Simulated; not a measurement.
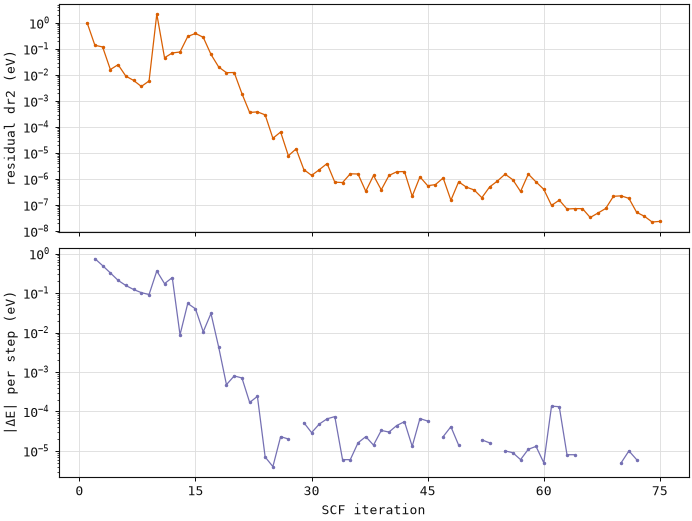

The plot shows the SCF iterations of a calculation: density residual dr2, step-to-step change of the Harris–Foulkes energy. Energy differences below 3 × 10⁻⁶ eV aren't drawn.

- system: Co (P6_3/mmc, 6 atoms in the cell)
- method: unnamed code, DFT, PBE, PAW, plane waves, scalar-relativistic; cutoff 420 eV, 4×4×3 k-mesh, Gaussian smearing of 0.1 eV, non-collinear spins
Setting under test: moments in random directions.

Question: How did this run end?

Answer: It did not finish: the time limit cut it off after 75 iterations. The residual comes down slowly and unevenly, and has reached only 2.4 × 10⁻⁸ when the run stops. After iteration 60 the program gave up density mixing and went on by direct minimisation of the free energy. The program keeps the magnetisation out of the quasi-Newton mixer until iteration 8 and then restarts the mixer with it. From the first spectrum the program read the system as a metal and chose the Kerker preconditioner.

Question: Read the residual at the first and at the last step drawn.

Answer: It starts near 1 and ends near 2 × 10⁻⁸ eV.

Cost: the run behind this (6 atoms in its input) was stopped at its time limit after 9 min of wall time on 4 threads of Intel Xeon 6975P-C (Granite Rapids), with a peak memory of 2.3 GiB. The host was shared, so the time is rough. The program was a development build.
